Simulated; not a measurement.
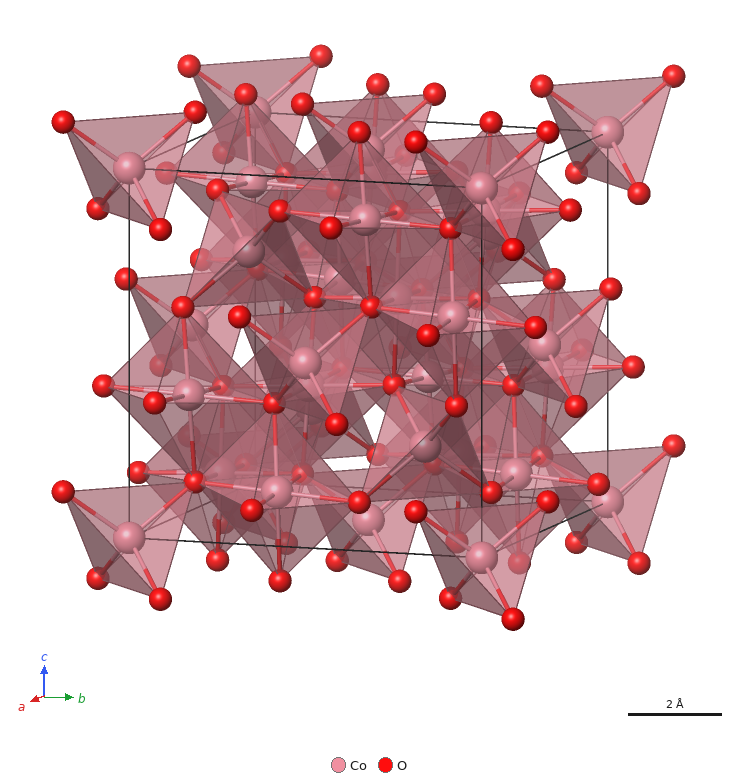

**Figure 1.** The input geometry (polyhedral view of the cell 4 times as large as that of the calculation, set on its symmetry axes, seen slightly off an axis; polyhedra are completed across the faces of the cell).

Single-point calculation of Co3O4 (part 1 of 2)

System: Co3O4 (Fd-3m, 14 atoms in the cell).
Method: DFT PBE, scalar-relativistic, plane waves, PAW, spin-polarised.

The structure derives from an entry of the Crystallography Open Database. Figures and captions count atoms from 1; the log counts them from 0 in places.

### The input
```yaml
crystal:
  lattice:
    - [0.0, 4.0510921729, 4.0510921729]
    - [4.0510921729, 0.0, 4.0510921729]
    - [4.0510921729, 4.0510921729, 0.0]
  atoms:
    - { symbol: Co, position: [0.625, 0.625, 0.625], spin: 4.0 }
    - { symbol: Co, position: [0.125, 0.625, 0.625], spin: 4.0 }
    - { symbol: Co, position: [0.625, 0.625, 0.125], spin: 4.0 }
    - { symbol: Co, position: [0.625, 0.125, 0.625], spin: 4.0 }
    - { symbol: Co, position: [0.0, 0.0, 0.0], spin: 4.0 }
    - { symbol: Co, position: [0.25, 0.25, 0.25], spin: -4.0 }
    - { symbol: O, position: [0.3878328412, 0.3878328412, 0.3878328412] }
    - { symbol: O, position: [0.4134985237, 0.8621671588, 0.8621671588] }
    - { symbol: O, position: [0.3878328412, 0.3878328412, 0.8365014763] }
    - { symbol: O, position: [0.8621671588, 0.4134985237, 0.8621671588] }
    - { symbol: O, position: [0.8365014763, 0.3878328412, 0.3878328412] }
    - { symbol: O, position: [0.8621671588, 0.8621671588, 0.8621671588] }
    - { symbol: O, position: [0.3878328412, 0.8365014763, 0.3878328412] }
    - { symbol: O, position: [0.8621671588, 0.8621671588, 0.4134985237] }
basis:
  ecutwfc: 420
  ecutrho_ratio: 4
kpoints:
  mp_grid: { grid: [8, 8, 8] }
hamiltonian:
  xc: pbe
scf:
  occupations: { method: gaussian, width: 0.05 }
  lower_state_search: "off"
output:
  forces: true
  stress: true
  eigenvalues: true
  populations: true
magnetization:
  spin_polarized: true
```

Command:
```bash
dft run input.yaml --threads 4 --pin off --max-ram 10240MiB --backend cpu --events-out ev --progress --plain --runs-dir out
```

### Log
```
Engine: dft, x86_64-unknown-linux-gnu
Pseudopotentials: kind: paw
Pseudopotential: Co, paw, valence charge 17, recommended cutoff 420 eV (normal), Co.paw
Pseudopotential: O, paw, valence charge 6, recommended cutoff 420 eV (normal), O.paw
Functional definition: PBE
  parameter kappa = 0.804
  parameter beta = 0.06672455060314922
  exchange = pbe_x(kappa = kappa, mu = beta*pi^2/3)
  correlation = pbe_c(beta = beta)
Crystal: 14 atoms, lattice volume = 132.968 Å³
Basis set: ecut = 420 eV, 2637 PW (Γ), exchange–correlation on 80×80×80 points (8 copies of the dense FFT grid, shifted against one another)
Bands: 105, of which v1, the nominal top of the filled ones, is band 75 counted from 1 (74 counted from 0)
Symmetry: 24 space group operations
Space group: F-43m (ITA 216), of the structure as read, at distance tolerance 5.1e-5 Å
Magnetic group: BNS 216.74 (UNI 1576), of the structure as read, at distance tolerance 5.1e-5 Å
k-points: 29 of 512 (time reversal used)
Non-local potential: Co, projectors of the file, l = 0: 3, l = 1: 2, l = 2: 3, l = 3: 1
Non-local potential: O, projectors of the file, l = 0: 2, l = 1: 2, l = 2: 1
PAW form: soft (Blöchl's): semilocal exchange-correlation on the pseudo side does not see the compensation charge
PAW one-centre angular grid: Co, 590 points (default); XC on 64 Gauss nodes
PAW one-centre angular grid: O, 110 points (default); XC on 64 Gauss nodes
Initial density: superposition of atomic densities (chi_scale 0.1, normalization cell, long waves kept (reshape's long-wave potential 0.03 eV rms))
Starting moments: Σ|m| = 24 μB on 6 of 14 sites
Initial wavefunctions: pseudopotential atomic-orbital guess
Functional: x = pbe(κ = 0.804, μ = 0.2195149727645171), c = pbe(β = 0.06672455060314922)
SCF iter   1: F=—  HF=-35294.560796 eV  |F-HF|=—  |Δ(HF+E_count)|=         —  Δρ=3.49e-1 (↑1.98e-1 ↓3.49e-1)  dr2=1.15e2  dr2_m=6.43e1  M=4.960 μB ∫|m|=8.777 μB  β_m=0.30  ethr=3.10e-3  ⟨swp⟩=6.0  Hψ=21840  notcnv=0  defer=5
preconditioner: auto → Kerker (q_TF=auto, 2.784 Å⁻¹)  [metal: Δε(μ)=0.002 eV  Ē_g=14.197 eV  σ=0.050 eV  W_gap=0.02  n_scr=58 (ndim 8)  ℏωp=32.5 eV  f_vac=0.000  D(μ)=11.10/eV (n_scr^D=136)]
spin=Collinear: Kerker preconditioning applied to the charge; magnetization (m = ρ↑ − ρ↓) channel mixes plain (no charge-response kernel on spin).
SCF iter   2: F=—  HF=-35287.930401 eV  |F-HF|=—  |Δ(HF+E_count)|=    6.63e0  Δρ=1.53e-1 (↑1.16e-1 ↓1.53e-1)  dr2=5.12e1  dr2_m=9.49e0  M=9.372 μB ∫|m|=16.503 μB  β_m=0.30  ethr=3.10e-3  ⟨swp⟩=3.1  Hψ=12659  notcnv=0  defer=1086
SCF iter   3: F=—  HF=-35290.043903 eV  |F-HF|=—  |Δ(HF+E_count)|=    2.11e0  Δρ=2.16e-1 (↑2.06e-1 ↓2.16e-1)  dr2=1.19e2  dr2_m=2.36e1  M=8.844 μB ∫|m|=11.651 μB  β_m=0.30  ethr=3.10e-3  ⟨swp⟩=2.3  Hψ=12045  notcnv=0  defer=1088
SCF iter   4: F=—  HF=-35287.396355 eV  |F-HF|=—  |Δ(HF+E_count)|=    2.65e0  Δρ=9.21e-2 (↑8.47e-2 ↓9.21e-2)  dr2=2.41e0  dr2_m=8.72e0  M=6.193 μB ∫|m|=11.493 μB  β_m=0.30  ethr=3.10e-3  ⟨swp⟩=2.1  Hψ=8799  notcnv=0  defer=1076
SCF iter   5: F=—  HF=-35288.170360 eV  |F-HF|=—  |Δ(HF+E_count)|=   7.74e-1  Δρ=1.47e-1 (↑8.08e-2 ↓1.47e-1)  dr2=2.81e1  dr2_m=1.08e1  M=5.483 μB ∫|m|=12.062 μB  β_m=0.30  ethr=1.61e-3  ⟨swp⟩=2.1  Hψ=8741  notcnv=0  defer=1086
SCF iter   6: F=—  HF=-35288.505587 eV  |F-HF|=—  |Δ(HF+E_count)|=   3.35e-1  Δρ=8.08e-2 (↑7.60e-2 ↓8.08e-2)  dr2=8.22e0  dr2_m=5.43e0  M=4.049 μB ∫|m|=10.560 μB  β_m=0.30  ethr=1.61e-3  ⟨swp⟩=2.0  Hψ=7928  notcnv=0  defer=1086
SCF iter   7: F=—  HF=-35288.671499 eV  |F-HF|=—  |Δ(HF+E_count)|=   1.66e-1  Δρ=7.23e-2 (↑7.23e-2 ↓6.82e-2)  dr2=1.11e0  dr2_m=5.71e0  M=3.077 μB ∫|m|=9.354 μB  β_m=0.30  ethr=1.61e-3  ⟨swp⟩=2.0  Hψ=6303  notcnv=0  defer=1086
SCF iter   8: F=—  HF=-35289.259841 eV  |F-HF|=—  |Δ(HF+E_count)|=   5.88e-1  Δρ=9.84e-2 (↑9.84e-2 ↓5.48e-2)  dr2=8.64e0  dr2_m=5.55e0  M=3.946 μB ∫|m|=8.641 μB  β_m=0.30  ethr=7.37e-4  ⟨swp⟩=2.0  Hψ=11145  notcnv=0  defer=1086
SCF iter   9: F=—  HF=-35289.410110 eV  |F-HF|=—  |Δ(HF+E_count)|=   1.50e-1  Δρ=7.48e-2 (↑6.63e-2 ↓7.48e-2)  dr2=2.43e-1  dr2_m=6.01e0  M=1.366 μB ∫|m|=7.684 μB  β_m=0.30  ethr=7.37e-4  ⟨swp⟩=2.0  Hψ=7075  notcnv=0  defer=1087
SCF iter  10: F=—  HF=-35289.834991 eV  |F-HF|=—  |Δ(HF+E_count)|=   4.25e-1  Δρ=6.82e-2 (↑6.32e-2 ↓6.82e-2)  dr2=2.07e-1  dr2_m=5.19e0  M=0.519 μB ∫|m|=6.998 μB  β_m=0.30  ethr=1.62e-4  ⟨swp⟩=2.0  Hψ=6879  notcnv=0  defer=1087
SCF iter  11: F=—  HF=-35290.188998 eV  |F-HF|=—  |Δ(HF+E_count)|=   3.54e-1  Δρ=5.52e-2 (↑5.52e-2 ↓5.50e-2)  dr2=8.60e-2  dr2_m=3.67e0  M=0.298 μB ∫|m|=6.553 μB  β_m=0.30  ethr=1.38e-4  ⟨swp⟩=2.1  Hψ=7176  notcnv=0  defer=1087
SCF iter  12: F=—  HF=-35290.446303 eV  |F-HF|=—  |Δ(HF+E_count)|=   2.57e-1  Δρ=4.56e-2 (↑4.56e-2 ↓4.51e-2)  dr2=2.11e-2  dr2_m=2.50e0  M=0.073 μB ∫|m|=6.273 μB  β_m=0.30  ethr=5.74e-5  ⟨swp⟩=2.0  Hψ=7051  notcnv=0  defer=1086
SCF iter  13: F=—  HF=-35290.610855 eV  |F-HF|=—  |Δ(HF+E_count)|=   1.65e-1  Δρ=3.66e-2 (↑3.66e-2 ↓3.54e-2)  dr2=1.19e-2  dr2_m=1.58e0  M=0.023 μB ∫|m|=6.074 μB  β_m=0.30  ethr=1.41e-5  ⟨swp⟩=2.0  Hψ=10860  notcnv=0  defer=1086
Mixer restart at iter 13: flushing history
spin-set hold released at iteration 13 (site moments contracting): the magnetisation degrees of freedom join the quasi-Newton model from the next iteration; the mixer history was flushed
SCF iter  14: F=—  HF=-35290.720050 eV  |F-HF|=—  |Δ(HF+E_count)|=   1.09e-1  Δρ=2.85e-2 (↑2.85e-2 ↓2.80e-2)  dr2=2.09e-3  dr2_m=9.71e-1  M=0.005 μB ∫|m|=5.934 μB  β_m=0.62  ethr=7.94e-6  ⟨swp⟩=2.4  Hψ=8632  notcnv=0  defer=1086
SCF iter  15: F=—  HF=-35290.978286 eV  |F-HF|=—  |Δ(HF+E_count)|=   2.58e-1  Δρ=2.20e-2 (↑2.20e-2 ↓1.05e-2)  dr2=8.46e-1  dr2_m=1.18e-1  M=0.000 μB ∫|m|=5.295 μB  β_m=0.48  ethr=1.40e-6  ⟨swp⟩=3.1  Hψ=12372  notcnv=0  defer=1086
SCF iter  16: F=—  HF=-35290.914886 eV  |F-HF|=—  |Δ(HF+E_count)|=   6.34e-2  Δρ=4.65e-3 (↑3.49e-3 ↓4.65e-3)  dr2=6.67e-3  dr2_m=1.90e-2  M=-0.000 μB ∫|m|=5.385 μB  β_m=0.74  ethr=1.40e-6  ⟨swp⟩=3.0  Hψ=16017  notcnv=0  defer=1088
SCF iter  17: F=—  HF=-35290.927951 eV  |F-HF|=—  |Δ(HF+E_count)|=   1.31e-2  Δρ=5.96e-3 (↑5.96e-3 ↓4.60e-3)  dr2=1.02e-1  dr2_m=4.03e-3  M=-0.000 μB ∫|m|=5.304 μB  β_m=0.60  ethr=1.40e-6  ⟨swp⟩=2.3  Hψ=10029  notcnv=0  defer=1088  recentre
SCF iter  18: F=—  HF=-35290.922445 eV  |F-HF|=—  |Δ(HF+E_count)|=   5.51e-3  Δρ=3.50e-3 (↑8.33e-4 ↓3.50e-3)  dr2=1.70e-2  dr2_m=3.43e-3  M=0.000 μB ∫|m|=5.330 μB  β_m=0.58  ethr=1.40e-6  ⟨swp⟩=2.3  Hψ=10015  notcnv=0  defer=1088
SCF iter  19: F=—  HF=-35290.922384 eV  |F-HF|=—  |Δ(HF+E_count)|=   6.10e-5  Δρ=8.48e-4 (↑4.03e-4 ↓8.48e-4)  dr2=1.27e-3  dr2_m=1.23e-4  M=-0.000 μB ∫|m|=5.294 μB  β_m=0.54  ethr=1.40e-6  ⟨swp⟩=2.0  Hψ=10391  notcnv=0  defer=1088
SCF iter  20: F=—  HF=-35290.922300 eV  |F-HF|=—  |Δ(HF+E_count)|=   8.40e-5  Δρ=3.92e-4 (↑2.47e-4 ↓3.92e-4)  dr2=2.68e-4  dr2_m=4.93e-5  M=-0.000 μB ∫|m|=5.296 μB  β_m=0.77  ethr=8.45e-7  ⟨swp⟩=1.9  Hψ=5502  notcnv=0  defer=1088
SCF iter  21: F=—  HF=-35290.922304 eV  |F-HF|=—  |Δ(HF+E_count)|=   4.39e-6  Δρ=8.72e-5 (↑8.72e-5 ↓8.66e-5)  dr2=2.52e-5  dr2_m=2.37e-6  M=0.000 μB ∫|m|=5.296 μB  β_m=0.70  ethr=1.79e-7  ⟨swp⟩=2.3  Hψ=7710  notcnv=0  defer=1088
SCF iter  22: F=—  HF=-35290.922080 eV  |F-HF|=—  |Δ(HF+E_count)|=   2.24e-4  Δρ=1.01e-4 (↑6.16e-5 ↓1.01e-4)  dr2=2.71e-5  dr2_m=1.20e-6  M=0.000 μB ∫|m|=5.297 μB  β_m=0.70  ethr=1.68e-8  ⟨swp⟩=2.0  Hψ=8941  notcnv=0  defer=1088
SCF iter  23: F=—  HF=-35290.922081 eV  |F-HF|=—  |Δ(HF+E_count)|=   3.87e-7  Δρ=6.92e-5 (↑3.81e-5 ↓6.92e-5)  dr2=1.27e-5  dr2_m=5.73e-7  M=0.000 μB ∫|m|=5.297 μB  β_m=0.77  ethr=1.68e-8  ⟨swp⟩=1.0  Hψ=5002  notcnv=0  defer=1088
SCF iter  24: F=—  HF=-35290.922080 eV  |F-HF|=—  |Δ(HF+E_count)|=   5.52e-7  Δρ=2.38e-5 (↑1.19e-5 ↓2.38e-5)  dr2=9.18e-7  dr2_m=1.10e-7  M=-0.000 μB ∫|m|=5.296 μB  β_m=0.88  ethr=8.48e-9  ⟨swp⟩=2.0  Hψ=5246  notcnv=0  defer=1088
SCF iter  25: F=-35290.922080 eV  HF=-35290.922080 eV  |F-HF|=3.67e-8  |Δ(HF+E_count)|=   3.58e-8  Δρ=4.75e-6 (↑4.75e-6 ↓3.87e-6)  dr2=5.02e-8  dr2_m=6.91e-9  M=0.000 μB ∫|m|=5.296 μB  ethr=6.67e-11  ⟨swp⟩=9.8  Hψ=31765  notcnv=0
SCF 1 converged in 25 iterations: F = -35290.922080 eV  dr2 = 5.02e-8
  greatest PAW one-centre occupation: 1.003 electrons in one spin orbital (limit 2), on the Co atom at site 4 (counted from 0), in its partial waves of l = 1
```

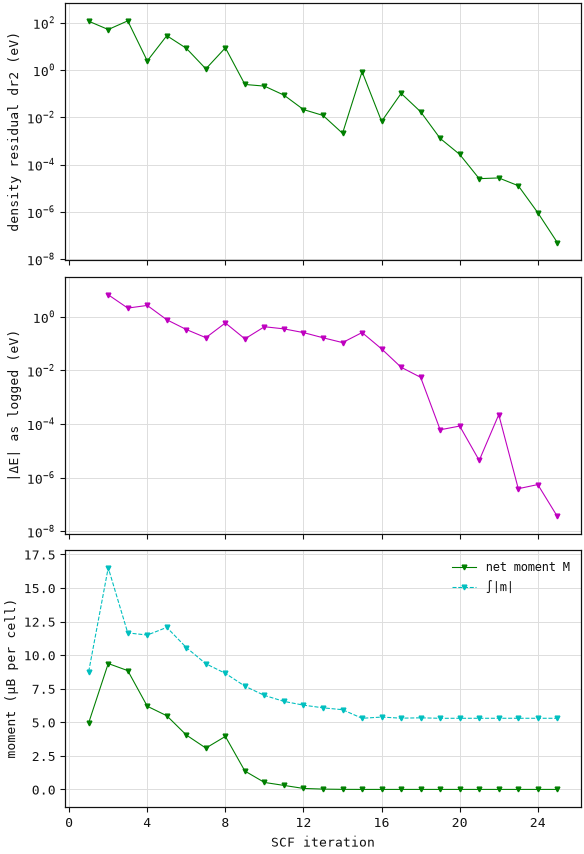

**Figure 2.** Convergence of the self-consistent field: density residual dr2, size of the energy change and magnetic moment against the SCF iteration. The residual falls unevenly and jumps up by a factor of two or more 5 times on the way down. The net moment goes from 5.0 to 0.0 μB per cell, with excursions between 0.0 and 9.4 on the way.

```
SCF converged after 25 iterations
Magnetization: 0.0000 μB (75.0000 up, 75.0000 down)
Absolute magnetization: 5.3169 μB (∫|ρ↑−ρ↓|, with the PAW one-centre terms)
Spin contamination: 2.9665 ħ² per cell (⟨S²⟩ above its minimum at these occupations)
Per-site moments (μB) at R_I (Å): [(-9.895821370839749e-6, 0.7949657698487345), (-9.895821370828492e-6, 0.7949657698487346), (-9.895821370931554e-6, 0.7949657698487346), (-9.895821370746431e-6, 0.7949657698487346), (2.1258737465920827, 0.7978833623081115), (-2.125837866021452, 0.7978833623081114), (-0.05019408460028686, 0.7949657698487347), (0.050199021615909126, 0.7949657698487345), (-0.050194084600287084, 0.7949657698487347), (0.05019902161590882, 0.7949657698487345), (-0.05019408460028693, 0.7949657698487347), (0.05019902161590925, 0.7949657698487346), (-0.05019408460028689, 0.7949657698487347), (0.05019902161590857, 0.7949657698487346)]
Free energy (F): -35290.922080 eV
Harris-Foulkes:  -35290.922080 eV  (|F-HF|=3.67e-8)
Internal energy: -35290.922080 eV  (E = F + TS)
E sigma→0 (E₀):  -35290.922080 eV
Fermi energy:    12.548195 eV
--- Per-component energies (eV) ---
  E_band       = -1997.459016
  E_kinetic    = 4086.429306
  E_local      = -23224.916593  (includes V_loc(G=0)·N_el)
  E_nonlocal   = 3132.135114
  E_hartree    = 9587.362670
  E_xc         = -1530.389583
  E_vxc        = -1966.223483  (∫ρ·V_xc dr)
  E_paw        = -10349.812173  (= ΣΔE_a)
  E_vpaw       = -3199.626677  (= ΣTr[D̂ρ^β])
  E_aug_tail   = 0.018955  (compensation charges beyond the density's cutoff)
  E_ewald      = -16991.749776
  E_smearing   = -0.000000  (= −TS)
  E_closure    = -0.000000  (closes the sum)
  Σ components = -35290.922080   (vs F -35290.922080, Δ=0.00e0)
```

The PBE single point behind this (14 atoms in its input) needed 43 s of wall time on 4 threads of Intel Xeon Platinum 8259CL (Skylake/Cascade Lake), with a peak memory of 1 GiB. The host was shared, so the time is rough. The program was a development build.
